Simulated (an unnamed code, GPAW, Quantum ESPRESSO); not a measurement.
# Simulated XPS, UPS and emission spectra of BeS, part 6 of 7

What would valence photoemission of BeS look like, and what sets its shape?

unnamed code, Quantum ESPRESSO 7.5 and GPAW 26.7.0; DFT, PBEsol, plane-wave PAW, default files, scalar-relativistic (the session's first sound run).

So far. Step 4 (The same cell in Quantum ESPRESSO): At this level the gap is 2.93 eV on the k-mesh of the self-consistent run, which can miss the band edges. Step 7 (Quantum ESPRESSO: bands): The path shows an indirect gap of 2.93 eV (valence top at Γ, conduction bottom at X). The least direct gap is 5.54 eV.

The database entry behind the starting cell differs from later determinations by our own check (0.1 to 0.3 % short, probably kX units), so it need not match the best structure at ambient conditions.

**8. The same cell in GPAW**

This step: DFT, PBEsol, PAW datasets of GPAW, plane waves, scalar-relativistic (GPAW 26.7.0).

GPAW, with its own PAW datasets and plane waves, is a further check on the main run's cell.

Contents of run.py:

```python
import json
import numpy as np
from ase import Atoms
from ase.parallel import paropen
from gpaw import GPAW, PW, FermiDirac, Mixer, MixerDif, setup_paths

setup_paths.insert(0, '.')
atoms = Atoms(['S', 'Be'],
              cell=[[0.0, 2.425, 2.425], [2.425, 0.0, 2.425], [2.425, 2.425, 0.0]],
              scaled_positions=[[0.75, 0.75, 0.75], [0.0, 0.0, 0.0]],
              pbc=(True, True, True))
params = dict(mode=PW(420),
              xc='PBEsol',
              kpts={'size': (10, 10, 10), 'gamma': True},
              occupations=FermiDirac(0.02),
              nbands=-8,
              maxiter=200,
              txt='gs.txt')
atoms.calc = calc = GPAW(**params)
atoms.get_potential_energy()
ef = calc.get_fermi_level()
nk, ns = len(calc.get_ibz_k_points()), calc.get_number_of_spins()
out = dict(free=atoms.get_potential_energy(force_consistent=True), ef=ef, nel=calc.get_number_of_electrons(), cell=atoms.cell[:], frac=atoms.get_scaled_positions(wrap=False),
           eig=[[calc.get_eigenvalues(k, s) for k in range(nk)] for s in range(ns)], forces=atoms.get_forces(apply_constraint=False))
dense = calc.fixed_density(kpts={'size': (14, 14, 14), 'gamma': True}, txt='dos.txt')
out['eig_dense'] = [[dense.get_eigenvalues(k, s) for k in range(len(dense.get_ibz_k_points()))] for s in range(ns)]
dos = dense.dos(shift_fermi_level=False)
e = ef + np.arange(-36, 12, 0.05)
out['e'], out['dos'] = e - ef, dos.raw_dos(e, width=0.1)
kpts = [[0.0, 0.0, 0.0], [-0.033333, -0.033333, 0.0], [-0.066667, -0.066667, 0.0], [-0.1, -0.1, 0.0], ..., [-0.5, -0.5, 0.0]]  # list cut here
bands = calc.fixed_density(kpts=kpts, symmetry='off', txt='bands.txt', convergence={'bands': -2})
out['band_e'] = [[bands.get_eigenvalues(k, s) for k in range(len(kpts))] for s in range(ns)]
with paropen('out.json', 'w') as f:
    json.dump(out, f, default=lambda a: a.tolist())
```

On the command line:

```
$ gpaw-setup -f PBEsol S > setup.log
$ gpaw-setup -f PBEsol Be > setup.log
$ OMP_NUM_THREADS=1 mpirun -n 4 gpaw python run.py > run.log
```

What it wrote:

```text
__  _  _
 | _ |_)|_||  |
 |__||  | ||/\| - 26.7.0

units:  Angstrom and eV
cores:  4
OpenMP: True

Versions:

Paths:

Git-hashes:

OMP_NUM_THREADS: 1

Environment variables:
  GPAW_CPUPY:          False
  GPAW_DEBUG:          False
  GPAW_MPI_BACKEND:    cgpaw
  GPAW_MPI_OPTIONS:    None
  GPAW_NO_C_EXTENSION: False
  GPAW_NO_GPU_MPI:     False
  GPAW_TRACE:          False
  GPAW_USE_GPUS:       False

Input parameters:
  mode=PW(ecut=420.0),
  kpts=MonkhorstPack(size=(10, 10, 10), gamma=True),
  maxiter=200,
  nbands=-8,
  occupations=Occupations(name='fermi-dirac', width=0.02, fixmagmom=False),
  xc=XC(name='PBEsol')

Diagonalizing LCAO Hamiltonian
Converting LCAO to pw mode

                   S

       Be

Atoms  # Å, Bohr magnetons
|   | symbol |        x |        y |        z |    initial magnetic moments |
|---|--------|----------|----------|----------|-----------------------------|
| 0 |      S | 3.637500 | 3.637500 | 3.637500 | ( 0.0000,  0.0000,  0.0000) |
| 1 |     Be | 0.000000 | 0.000000 | 0.000000 | ( 0.0000,  0.0000,  0.0000) |

Unit cell  # Å
| periodic |        x |        y |        z |  lengths |    angles |
|----------|----------|----------|----------|----------|-----------|
|      yes | 0.000000 | 2.425000 | 2.425000 | 3.429468 | 60.000000 |
|      yes | 2.425000 | 0.000000 | 2.425000 | 3.429468 | 60.000000 |
|      yes | 2.425000 | 2.425000 | 0.000000 | 3.429468 | 60.000000 |

Number of symmetries: 24
Symmetry operations  # r_c * U_cc + t_c -> r_c
|    | kind |            matrix            |
|----|------|------------------------------|
|  0 |  E   |  1, 0, 0,  0, 1, 0,  0, 0, 1 |
|  1 |  σ   |  1, 0, 0,  0, 0, 1,  0, 1, 0 |
|  2 |  σ   |  1, 0,-1,  0, 1,-1,  0, 0,-1 |
|  3 |  C3  |  1, 0,-1,  0, 0,-1,  0, 1,-1 |
|  4 |  C3  |  1,-1, 0,  0,-1, 1,  0,-1, 0 |
|  5 |  σ   |  1,-1, 0,  0,-1, 0,  0,-1, 1 |
|  6 |  σ   |  0, 1, 0,  1, 0, 0,  0, 0, 1 |
|  7 |  C3  |  0, 1, 0,  0, 0, 1,  1, 0, 0 |
|  8 |  C2  |  0, 1,-1,  1, 0,-1,  0, 0,-1 |
|  9 |  S4  |  0, 1,-1,  0, 0,-1,  1, 0,-1 |
| 10 |  C3  |  0, 0, 1,  1, 0, 0,  0, 1, 0 |
| 11 |  σ   |  0, 0, 1,  0, 1, 0,  1, 0, 0 |
| 12 |  S4  |  0, 0,-1,  1, 0,-1,  0, 1,-1 |
| 13 |  C3  |  0, 0,-1,  0, 1,-1,  1, 0,-1 |
| 14 |  S4  |  0,-1, 1,  1,-1, 0,  0,-1, 0 |
| 15 |  C2  |  0,-1, 1,  0,-1, 0,  1,-1, 0 |
| 16 |  C3  |  0,-1, 0,  1,-1, 0,  0,-1, 1 |
| 17 |  S4  |  0,-1, 0,  0,-1, 1,  1,-1, 0 |
| 18 |  S4  | -1, 1, 0, -1, 0, 1, -1, 0, 0 |
| 19 |  C3  | -1, 1, 0, -1, 0, 0, -1, 0, 1 |
| 20 |  C3  | -1, 0, 1, -1, 1, 0, -1, 0, 0 |
| 21 |  S4  | -1, 0, 1, -1, 0, 0, -1, 1, 0 |
| 22 |  σ   | -1, 0, 0, -1, 1, 0, -1, 0, 1 |
| 23 |  C2  | -1, 0, 0, -1, 0, 1, -1, 1, 0 |

BZ-sampling:
  Number of BZ points: 1000
  Number of IBZ points: 47

  Monkhorst-Pack size: [10, 10, 10]
  Monkhorst-Pack shift: [0.05, 0.05, 0.05]

K-points  # in reciprocal-cell coordinates
|     |                                coordinates |     weight |
|-----|--------------------------------------------|------------|
|   0 | (  0.00000000,   0.00000000,   0.00000000) | 0.00100000 |
|   1 | (  0.10000000,   0.10000000,   0.00000000) | 0.00600000 |
|   2 | (  0.10000000,   0.10000000,   0.10000000) | 0.00800000 |
|   3 | (  0.20000000,   0.10000000,   0.10000000) | 0.01200000 |
|   4 | (  0.20000000,   0.20000000,   0.00000000) | 0.00600000 |
|   5 | (  0.20000000,   0.20000000,   0.10000000) | 0.02400000 |
|   6 | (  0.20000000,   0.20000000,   0.20000000) | 0.00800000 |
|   7 | (  0.30000000,   0.20000000,   0.10000000) | 0.02400000 |
|   8 | (  0.30000000,   0.20000000,   0.20000000) | 0.02400000 |
|   9 | (  0.30000000,   0.30000000,   0.00000000) | 0.00600000 |
| ... |                                            |            |
|  46 | (  0.50000000,   0.50000000,   0.50000000) | 0.00400000 |

Plane wave coefficients: 568
Cutoff: 420.0 eV

Spin-components: 1 (collinear spins)
Bands:           12
Projectors:      10
Spin-degeneracy: 2
Datatype:        complex128

  Storage: CPU
  Wave functions: 4_845_888 bytes (1_211_472 per core)
  Projectors: 8_480_304 bytes (2_120_076 per core)

Parallelization:
  kpt:    4
  domain: 1
  band:   1

Density:
  Valence electrons: 8.0
  Components: 1
  Grid points: [18 18 18]
  Charge: 0.0  # |e|

Potential:
  Grid points: [18 18 18]

species:
  S:
    name:    Sulfur
    Z:       16.0
    valence: 6
    core:    10
    charge:  0.0  # [|e|]
    compensation charges:
      type: gauss
      rc: 0.24  # [Å]
      lmax: 2
    cutoffs:
      filter: 1.77  # [Å]
      core: 1.66  # [Å]
    projectors
    | kind |    occ | energy [eV] | rcut [Å] |
    |------|--------|-------------|----------|
    |   3s |  2.000 |     -17.192 |    0.974 |
    |   3p |  4.000 |      -6.978 |    0.979 |
    |    s |        |      10.020 |    0.974 |
    |    p |        |      20.234 |    0.979 |
    |    d |        |       0.000 |    0.900 |

    Using partial waves for S as LCAO basis

  Be:
    name:    Beryllium
    Z:       4.0
    valence: 2
    core:    2
    charge:  0.0  # [|e|]
    compensation charges:
      type: gauss
      rc: 0.25  # [Å]
      lmax: 2
    cutoffs:
      filter: 1.42  # [Å]
      core: 1.77  # [Å]
    projectors
    | kind |    occ | energy [eV] | rcut [Å] |
    |------|--------|-------------|----------|
    |   2s |  2.000 |      -5.543 |    0.794 |
    |   2p |  0.000 |      -1.968 |    0.794 |
    |    s |        |      21.668 |    0.794 |
    |    p |        |      25.243 |    0.794 |
    |    d |        |       0.000 |    0.794 |

    Using partial waves for Be as LCAO basis

Reference energy: -11235.725866  # eV

eigensolver:
  PPCG
  Converge bands: occupied
  niter=2

density mixing:
  MSR1-Mixer
  Pratt-step length: 0.05
  Maximum mixing coefficient: 0.75
  Old densities: 10
  SVD Regularization: 0.005
  Good broyden scale: 1.0
  Trust region scale: 1.0
  Backstep threshold: 4.0
  History deletion threshold: 6.0
  Fourier metric: weight=20.0, sigma=0.015

occupation numbers:
  Fermi-Dirac:
    width: 0.0200  # eV

poisson solver:
  ecut: 3360.0  # eV

xc functional:
  name: PBEsol with 2 nearest neighbor stencil

convergence criteria:
- Maximum [total energy] change in last 3 cyles: 0.0005 eV / valence electron
- Maximum integral of absolute [dens]ity change: 0.0001 electrons / valence electron
- Maximum integral of absolute [eigenst]ate change: 4e-08 eV^2 / valence electron
maximum number of iterations: 200

SCF iterations
|iter     |      energy | eigst |  dens |
|---------|-------------|-------|-------|
|iter:   1|  -10.660135 | -0.14 |       |
|iter:   2|  -10.642683 | -2.54 | -0.94 |
|iter:   3|  -10.523056 | -2.19 | -0.97 |
|iter:   4|  -10.523382 | -3.38 | -1.60 |
|iter:   5|  -10.523677c| -4.72 | -2.23 |
|iter:   6|  -10.523716c| -5.86 | -2.74 |
|iter:   7|  -10.523716c| -7.53c| -3.88 |
|iter:   8|  -10.523716c| -8.46c| -4.30c|

Converged in 8 steps
Energy contributions relative to reference atoms: (reference = -11235.725866)

Energy contributions:
  Kinetic:          11.016980
  Coulomb:         -10.295846
  Zero:              0.021646
  External:          0.000000
  Xc:              -11.266497
  Entropy:          -0.000000
  Spinorbit:         0.000000
  ----------------------------
  Free energy:     -10.523716
  Extrapolated:    -10.523716

dipole moment: (-1.669973, -1.669973, -1.669973)  # |e|*Ang

Fermi level: 6.690
Eigenvalues  # (at kpt = [0.000, 0.000, 0.000])
| band index |      eig [eV] | occ [0-2] |
|------------|---------------|-----------|
|          0 |        -9.076 |     2.000 |
|          1 |         4.637 |     2.000 |
|          2 |         4.637 |     2.000 |
|          3 |         4.637 |     2.000 |
|          4 |        10.222 |     0.000 |
|          5 |        10.222 |     0.000 |
|          6 |        10.222 |     0.000 |
|          7 |        10.345 |     0.000 |
|          8 |        17.230 |     0.000 |
|          9 |        17.230 |     0.000 |
|         10 |        19.338 |     0.000 |
|         11 |        20.987 |     0.000 |

Gap: 2.925 eV
Transition (v -> c):
  (s=0, k=0, n=3, [0.00, 0.00, 0.00]) -> (s=0, k=41, n=4, [0.50, 0.50, 0.00])
Direct/indirect transitions are different
Direct gap: 5.585 eV
Transition at: (s=0, k=0, n=3, [0.00, 0.00, 0.00])

Forces  # eV/Ang
|       x |        y |        z |
|---------|----------|----------|
| 0.00000 |  0.00000 | -0.00000 |  # S    0
| 0.00000 | -0.00000 | -0.00000 |  # Be   1

  Forces:  0.015  #

Max RSS: 190.523  # MiB
```

Numbers from this step:

| Item | Value |
| --- | --- |
| free energy | -10.52 eV |
| Fermi energy | 6.690 eV |
| gap on the path | 2.925 eV |
| least direct gap on the path | 5.534 eV |
| gap from the DOS mesh | 2.925 eV |

Electronic bands along the path, in eV, zero at the valence-band maximum; v1 is the highest filled band, c1 the lowest empty one:

```csv
point,v4,v3,v2,v1,c1,c2,c3,c4
Γ,-13.71,0.00,0.00,0.00,5.58,5.58,5.58,5.71
X,-11.53,-5.07,-2.67,-2.67,2.92,4.79,12.69,12.69
U,-11.54,-4.59,-4.16,-2.22,4.20,7.38,10.46,11.26
jump to K,-11.54,-4.59,-4.16,-2.22,4.20,7.38,10.46,11.26
Γ,-13.71,0.00,0.00,0.00,5.58,5.58,5.58,5.71
L,-12.08,-5.86,-1.04,-1.04,5.36,6.45,6.45,10.99
W,-11.47,-4.28,-3.93,-3.40,6.31,7.94,8.33,8.78
X,-11.53,-5.07,-2.67,-2.67,2.92,4.79,12.69,12.69
```

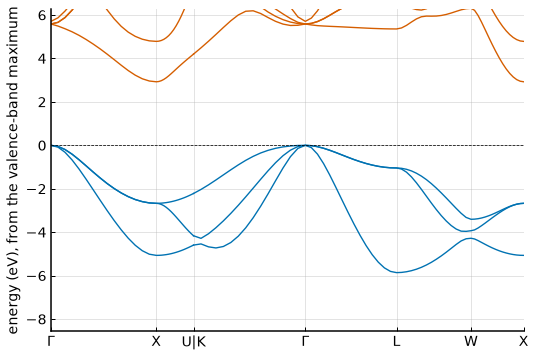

Electronic bands along the path; lines of filled and empty bands in two colours.

The DOS has structure finer than the step of the table below, so its rows give means over 2 eV, whole bins alone (the curve runs from -14.8 to 7.95 eV). Peaks (eV: height): -11.7: 2.01, -4.8: 2.20, -3.0: 1.37, -2.5: 1.90, -2.0: 1.77, 5.7: 1.88, 7.0: 1.95.

The DOS by E, zero at the valence-band maximum; means over each step:

```
E (eV)  DOS (states/eV/cell)
   -12                 0.906
   -10                     0
    -8                     0
    -6                 0.228
    -4                  1.05
    -2                  1.44
     0                 0.279
     2               0.00163
     4                 0.326
     6                  1.49
```

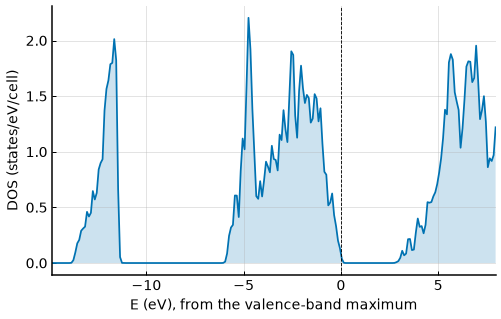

DOS against E.

[end of part 6 of 7]

[Logs are printed without paths, hosts, clocks, repeated set-up lines and the standing remarks that a program may print on its own settings, such as how far it seeks lower states.]

[Hosts, paths, dates, database ids (printed as entryN), source tags and the programs' standing remarks are cut or masked in the printed files.]

[Maps of the electrostatic potential energy from the unnamed code leave out the sawtooth potential of an applied field or a dipole correction, so their vacuum need not be flat; work functions include it.]

[Peak lists hold at most the 14 tallest peaks of each spectrum; further lines can be left out.]
